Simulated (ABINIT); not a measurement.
# AlN (scaled on purpose to 0.96 of the tabulated volume): electron–phonon self-energy of the band edges in ABINIT, part 2 of 3

Aim: the zero-point and thermal shift of the gap of AlN (scaled on purpose to 0.96 of the tabulated volume) in non-adiabatic Allen–Heine–Cardona theory.

ABINIT 10.8.3; DFT LDA, scalar-relativistic, plane waves, PseudoDojo norm-conserving pseudopotentials.

So far. Step 3 (Linear response on the coarse mesh): The ε∞ is isotropic, 5.01. Step 6 (Self-energy, k-mesh 8×8×8, fine mesh 8×8×8): On the mass shell the zero-point shift moves by +194 meV from the mesh before.

### Step 7. The electron–phonon self-energy, k-mesh 16×16×16, fine mesh 16×16×16

A denser mesh for the sum, with the potentials interpolated from the coarse one.

File eph_q16.abi:

```
# electron-phonon self-energy
optdriver 7
eph_task 4
getddb_filepath "merged_DDB"
getdvdb_filepath "merged_DVDB"
getwfk_filepath "nscf16_14o_WFK"
getpot_filepath "gso_POT"
ddb_ngqpt 4 4 4
eph_ngqpt_fine 16 16 16
eph_stern 1
eph_intmeth 1
zcut 0.01 eV
tmesh 0.0 100.0 9
gw_qprange 0
symsigma 1
eph_frohl_ntheta 12
nfreqsp 241
freqspmax 2.4 eV
prtphdos 0
mixprec 1
boxcutmin 1.1
tolwfr 1.0d-14

# basis, mesh and filling
ecut 42.0
ngkpt 16 16 16
nshiftk 1
shiftk 0.0 0.0 0.0
istwfk *1
occopt 1
nband 14
nstep 100
diemac 9.0
prtebands 0
prtgsr 0

# cell and atoms
acell 5.363716467 5.363716467 5.363716467
rprim 
    -0.7071067812 0.0 0.7071067812
    0.0 0.7071067812 0.7071067812
    -0.7071067812 0.7071067812 0.0
ntypat 2
znucl 13 7
natom 2
typat 1 2
xred 
    0.5 0.5 0.5
    0.0 0.0 0.0
pp_dirpath "./pseudo"
pseudos "Al.upf, N.upf"
```

The run is started by

```console
> OMP_NUM_THREADS=1 mpirun -n 4 abinit eph_q16.abi > eph_q16.log
```

Numbers of over 12 decimals in the logs are rounded to 6 here.

What it wrote:

```text
- input  file    -> eph_q16.abi
- output file    -> eph_q16.abo
- root for input  files -> eph_q16i
- root for output files -> eph_q16o

 Symmetries : space group Fm -3 m (#225); Bravais cF (face-center cubic)
================================================================================
 Values of the parameters that define the memory need of the present run
     intxc =       0    ionmov =       0      iscf =       7    lmnmax =       6
     lnmax =       6     mgfft =      18  mpssoang =       3    mqgrid =    3001
[...]
tolwfr      1.00000000E-14
            tmesh      0.00000000E+00  1.00000000E+02  9.00000000E+00
            typat      1  2
           xangst     -2.0070211415E+00  2.0070211415E+00  2.0070211415E+00
[...]
xcart     -3.7927202862E+00  3.7927202862E+00  3.7927202862E+00
                       0.0000000000E+00  0.0000000000E+00  0.0000000000E+00
             xred      5.0000000000E-01  5.0000000000E-01  5.0000000000E-01
                       0.0000000000E+00  0.0000000000E+00  0.0000000000E+00
             zcut      3.67493222E-04 Hartree
            znucl       13.00000    7.00000

================================================================================
```

Elapsed: 26 s, on 4 MPI ranks of Arm Neoverse V2, shared host; peak memory 0.1 GiB; 1.7 min of CPU time.

Bands 1 to 4 are filled; E_QP and Z are left blank where the level sits near a pole and the linearised equation fails. Self energy, by row:

```
T (K)   k1   k2  k3  band  E_KS (eV)  E_QP (eV)  E_QP - E_KS (eV)  Re Sigma(E_KS) (eV)  Im Sigma(E_KS) (eV)      Z  Fan-Migdal (eV)  Debye-Waller (eV)
    0    0    0   0     2      9.744      9.879             0.135                0.191               -0.004  0.708           -2.582              2.772
    0    0    0   0     3      9.744      9.879             0.135                0.191               -0.004  0.708           -2.582              2.772
    0    0    0   0     4      9.744      9.879             0.135                0.191               -0.004  0.708           -2.582              2.772
    0    0    0   0     5      15.84      15.55            -0.289               -0.289               -0.016      1           -0.626              0.337
  300    0    0   0     2      9.744      9.874              0.13                0.202               -0.006  0.643           -3.331              3.533
  300    0    0   0     3      9.744      9.874              0.13                0.202               -0.006  0.643           -3.331              3.533
  300    0    0   0     4      9.744      9.874              0.13                0.202               -0.006  0.643           -3.331              3.533
  300    0    0   0     5      15.84      15.52            -0.314               -0.326               -0.018  0.965           -0.767              0.441
  600    0    0   0     2      9.744          -                 -                0.244               -0.012      -           -5.254              5.497
  600    0    0   0     3      9.744          -                 -                0.244               -0.012      -           -5.254              5.497
  600    0    0   0     4      9.744          -                 -                0.244               -0.012      -           -5.254              5.497
  600    0    0   0     5      15.84      15.44            -0.392               -0.451               -0.024   0.87           -1.148              0.697
    0  0.5  0.5   0     3       6.88          -                 -                0.137               -0.128      -           -1.743              1.879
    0  0.5  0.5   0     4       6.88          -                 -                0.137               -0.128      -           -1.743              1.879
    0  0.5  0.5   0     5      14.44      14.28            -0.152                -0.17               -0.001  0.897           -0.295              0.125
  300  0.5  0.5   0     3       6.88          -                 -                0.134               -0.143      -           -2.264              2.398
  300  0.5  0.5   0     4       6.88          -                 -                0.134               -0.143      -           -2.264              2.398
  300  0.5  0.5   0     5      14.44      14.27            -0.165               -0.186               -0.001  0.883           -0.376               0.19
  600  0.5  0.5   0     3       6.88          -                 -                0.137               -0.203      -           -3.597              3.735
  600  0.5  0.5   0     4       6.88          -                 -                0.137               -0.203      -           -3.597              3.735
  600  0.5  0.5   0     5      14.44      14.24            -0.197               -0.243               -0.002  0.812           -0.569              0.326
```

Non-adiabatic Allen-Heine-Cardona theory, fixed cell. Shift of the fundamental gap, on the mass shell against temperature:

```
temperature (K)  shift of the fundamental gap, on the mass shell (meV)
              0                                                   -361
            100                                                   -362
            200                                                   -370
            300                                                   -388
            400                                                   -415
            500                                                   -448
            600                                                   -487
            700                                                   -527
            800                                                   -570
```

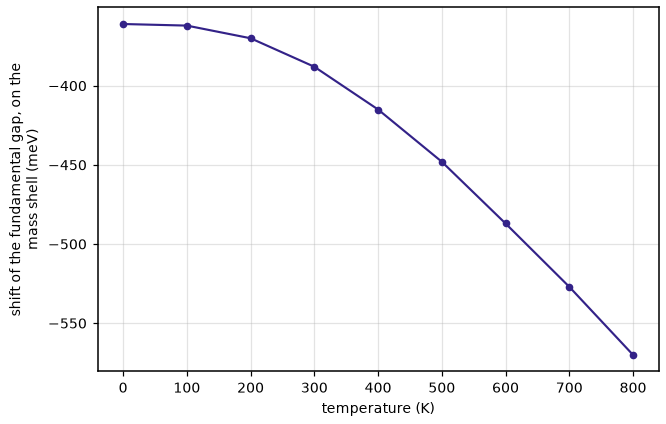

Shift of the fundamental gap, on the mass shell against temperature.

On the mass shell the zero-point shift moves by +66 meV from the mesh before.

### Step 8. Bands for the sum, k-mesh 24×24×24

Against step 4, at the same geometry, the k-mesh changes.

File nscf24_14.abi:

```
# bands on the mesh of the sum
iscf -2
getden_filepath "gso_DEN"
tolwfr 1.0d-16
nbdbuf 4
prtwf 1

# basis, mesh and filling
ecut 42.0
ngkpt 24 24 24
nshiftk 1
shiftk 0.0 0.0 0.0
istwfk *1
occopt 1
nband 18
nstep 100
diemac 9.0
prtebands 0
prtgsr 0

# cell and atoms
acell 5.363716467 5.363716467 5.363716467
rprim 
    -0.7071067812 0.0 0.7071067812
    0.0 0.7071067812 0.7071067812
    -0.7071067812 0.7071067812 0.0
ntypat 2
znucl 13 7
natom 2
typat 1 2
xred 
    0.5 0.5 0.5
    0.0 0.0 0.0
pp_dirpath "./pseudo"
pseudos "Al.upf, N.upf"
```

The mesh is denser.

The run is started by

```console
> OMP_NUM_THREADS=1 mpirun -n 4 abinit nscf24_14.abi > nscf24_14.log
```

What it wrote:

```text
- input  file    -> nscf24_14.abi
- output file    -> nscf24_14.abo
- root for input  files -> nscf24_14i
- root for output files -> nscf24_14o

 Symmetries : space group Fm -3 m (#225); Bravais cF (face-center cubic)
================================================================================
 Values of the parameters that define the memory need of the present run
     intxc =       0    ionmov =       0      iscf =      -2    lmnmax =       6
     lnmax =       6     mgfft =      32  mpssoang =       3    mqgrid =    3001
[...]
[...]
                       outvars : Printing only first  50 k-points.
           xangst     -2.0070211415E+00  2.0070211415E+00  2.0070211415E+00
[...]
xcart     -3.7927202862E+00  3.7927202862E+00  3.7927202862E+00
                       0.0000000000E+00  0.0000000000E+00  0.0000000000E+00
             xred      5.0000000000E-01  5.0000000000E-01  5.0000000000E-01
                       0.0000000000E+00  0.0000000000E+00  0.0000000000E+00
            znucl       13.00000    7.00000

================================================================================
```

Run time: 35 s. Hardware: 4 MPI ranks; peak memory 0.11 GiB; 2.3 min of CPU time.

### Step 9. The electron–phonon self-energy, k-mesh 24×24×24, fine mesh 24×24×24

A denser mesh for the sum, with the potentials interpolated from the coarse one.

eph_q24.abi, as its differences from eph_q16.abi of step 7:

```diff
@@ -5,6 +5,6 @@
 getdvdb_filepath "merged_DVDB"
-getwfk_filepath "nscf16_14o_WFK"
+getwfk_filepath "nscf24_14o_WFK"
 getpot_filepath "gso_POT"
 ddb_ngqpt 4 4 4
-eph_ngqpt_fine 16 16 16
+eph_ngqpt_fine 24 24 24
 eph_stern 1
@@ -25,3 +25,3 @@
 ecut 42.0
-ngkpt 16 16 16
+ngkpt 24 24 24
 nshiftk 1
```

The run is started by

```console
> OMP_NUM_THREADS=1 mpirun -n 4 abinit eph_q24.abi > eph_q24.log
```

What it wrote:

```text
- input  file    -> eph_q24.abi
- output file    -> eph_q24.abo
- root for input  files -> eph_q24i
- root for output files -> eph_q24o

 Symmetries : space group Fm -3 m (#225); Bravais cF (face-center cubic)
================================================================================
 Values of the parameters that define the memory need of the present run
     intxc =       0    ionmov =       0      iscf =       7    lmnmax =       6
     lnmax =       6     mgfft =      18  mpssoang =       3    mqgrid =    3001
[...]
tolwfr      1.00000000E-14
            tmesh      0.00000000E+00  1.00000000E+02  9.00000000E+00
            typat      1  2
           xangst     -2.0070211415E+00  2.0070211415E+00  2.0070211415E+00
[...]
xcart     -3.7927202862E+00  3.7927202862E+00  3.7927202862E+00
                       0.0000000000E+00  0.0000000000E+00  0.0000000000E+00
             xred      5.0000000000E-01  5.0000000000E-01  5.0000000000E-01
                       0.0000000000E+00  0.0000000000E+00  0.0000000000E+00
             zcut      3.67493222E-04 Hartree
            znucl       13.00000    7.00000

================================================================================
```

It took 71 s on 4 MPI ranks; peak memory 0.15 GiB.

Bands 1 to 4 are filled; E_QP and Z are left blank where the level sits near a pole and the linearised equation fails. Self energy, by row:

```
T (K)   k1   k2  k3  band  E_KS (eV)  E_QP (eV)  E_QP - E_KS (eV)  Re Sigma(E_KS) (eV)  Im Sigma(E_KS) (eV)      Z  Fan-Migdal (eV)  Debye-Waller (eV)
    0    0    0   0     2      9.744      9.866             0.122                0.187               -0.005  0.653           -2.588              2.775
    0    0    0   0     3      9.744      9.866             0.122                0.187               -0.005  0.653           -2.588              2.775
    0    0    0   0     4      9.744      9.866             0.122                0.187               -0.005  0.653           -2.588              2.775
    0    0    0   0     5      15.84          -                 -               -0.294               -0.018      -           -0.631              0.337
  300    0    0   0     2      9.744      9.869             0.125                0.198                -0.01  0.633           -3.366              3.565
  300    0    0   0     3      9.744      9.869             0.125                0.198                -0.01  0.633           -3.366              3.565
  300    0    0   0     4      9.744      9.869             0.125                0.198                -0.01  0.633           -3.366              3.565
  300    0    0   0     5      15.84          -                 -               -0.336               -0.022      -           -0.781              0.445
  600    0    0   0     2      9.744      9.901             0.157                0.236               -0.033  0.665           -5.324               5.56
  600    0    0   0     3      9.744      9.901             0.157                0.236               -0.033  0.665           -5.324               5.56
  600    0    0   0     4      9.744      9.901             0.157                0.236               -0.033  0.665           -5.324               5.56
  600    0    0   0     5      15.84      15.33            -0.506               -0.492               -0.046  1.029           -1.197              0.705
    0  0.5  0.5   0     3       6.88      6.968             0.088                0.125               -0.164  0.702           -1.756              1.881
    0  0.5  0.5   0     4       6.88      6.968             0.088                0.125               -0.164  0.702           -1.756              1.881
    0  0.5  0.5   0     5      14.44       14.3            -0.137               -0.164               -0.002   0.84           -0.288              0.125
  300  0.5  0.5   0     3       6.88      6.961             0.081                0.119               -0.186  0.681           -2.301               2.42
  300  0.5  0.5   0     4       6.88      6.961             0.081                0.119               -0.186  0.681           -2.301               2.42
  300  0.5  0.5   0     5      14.44          -                 -                -0.18               -0.009      -           -0.371              0.192
  600  0.5  0.5   0     3       6.88          -                 -                0.113               -0.256      -           -3.664              3.777
  600  0.5  0.5   0     4       6.88          -                 -                0.113               -0.256      -           -3.664              3.777
  600  0.5  0.5   0     5      14.44          -                 -               -0.233               -0.066      -           -0.563               0.33
```

Non-adiabatic Allen-Heine-Cardona theory, fixed cell. Table of shift of the fundamental gap, on the mass shell by temperature:

```
temperature (K)  shift of the fundamental gap, on the mass shell (meV)
              0                                                   -351
            100                                                   -352
            200                                                   -361
            300                                                   -378
            400                                                   -403
            500                                                   -434
            600                                                   -469
            700                                                   -507
            800                                                   -545
```

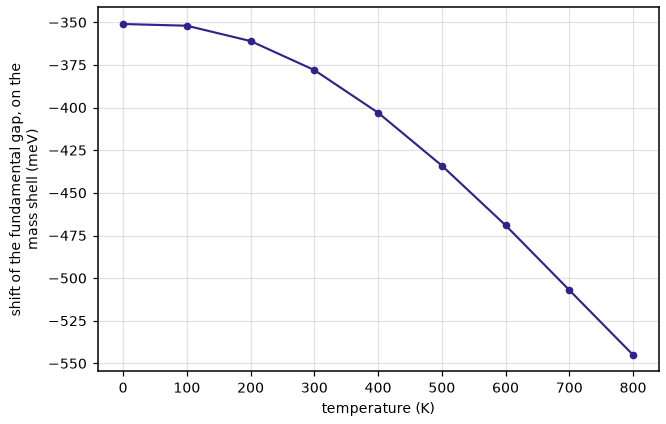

Shift of the fundamental gap, on the mass shell against temperature.

On the mass shell the zero-point shift moves by +10 meV from the mesh before.

[end of part 2 of 3]

[Launcher and loader lines and one remark on files are left out of these logs.]

[Logs are printed without paths, hosts, clocks, repeated set-up lines and the standing remarks that a program may print on its own settings, such as how far it seeks lower states.]

[Hosts, paths, dates, database ids (printed as entryN), source tags and the programs' standing remarks are cut or masked in the printed files.]
